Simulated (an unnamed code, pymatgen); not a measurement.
# Which functional gets the lattice constants of LaI right?

LaI (space group P6₃/mmc, No. 194), a = 3.929 Å and c = 9.712 Å, as measured (Inorganic Chemistry 45, 2068 (2006)). The cell and the atoms were relaxed at zero pressure with six functionals in the unnamed code.

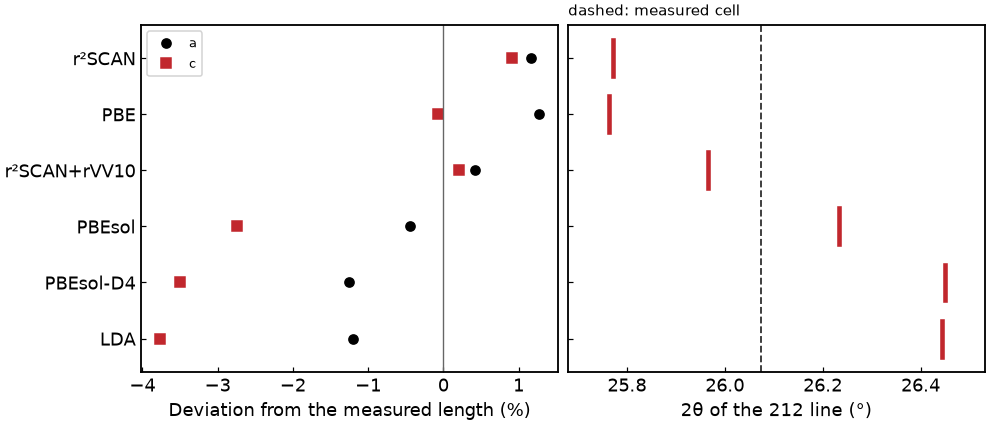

r²SCAN+rVV10 comes closest to the measured volume (+1.0 %); LDA gives the smallest cell (−6.1 %) and r²SCAN the largest (+3.3 %). LDA, PBEsol and PBE follow in their usual order: LDA binds most strongly, PBE least. The dispersion correction in PBEsol-D4 makes the cell's volume 2.4 % smaller than with PBEsol alone. In a powder pattern that matters: with Ag Kα radiation (0.5609 Å) the (212) line stands at 26.07° for the measured cell and between 25.76° and 26.45° for the computed ones. The computed cells leave out thermal expansion and zero-point motion, which usually make a real cell slightly larger; the temperature of the measurement isn't recorded.

| functional | a (Å) | c (Å) | volume (%) |
| --- | --- | --- | --- |
| measured | 3.929 | 9.712 |  |
| LDA | 3.882 | 9.346 | −6.1 |
| PBEsol-D4 | 3.880 | 9.372 | −5.9 |
| PBEsol | 3.912 | 9.445 | −3.6 |
| r²SCAN+rVV10 | 3.946 | 9.732 | +1.0 |
| PBE | 3.979 | 9.705 | +2.5 |
| r²SCAN | 3.975 | 9.800 | +3.3 |

Measured cost of the runs behind these results (LaI), all on 2 threads of Arm Neoverse N1, shared host:

| program | run | level | atoms | k-mesh | cutoff | wall time |
| --- | --- | --- | --- | --- | --- | --- |
| pymatgen | X-ray powder pattern | – | – | – | – | 2.7 s |
| unnamed code | cell relaxation | PBEsol | 4 | 8×8×3 | 420 eV | 34 s |
| unnamed code | cell relaxation | PBEsol-D4 | 4 | 8×8×3 | 420 eV | 37 s |
| unnamed code | cell relaxation | r2SCAN+rVV10 | 4 | 8×8×3 | 500 eV | 76 s |
| unnamed code | cell relaxation | r2SCAN | 4 | 8×8×3 | 500 eV | 69 s |
| unnamed code | cell relaxation | LDA | 4 | 8×8×3 | 420 eV | 32 s |
| unnamed code | cell relaxation | PBE | 4 | 8×8×3 | 420 eV | 29 s |
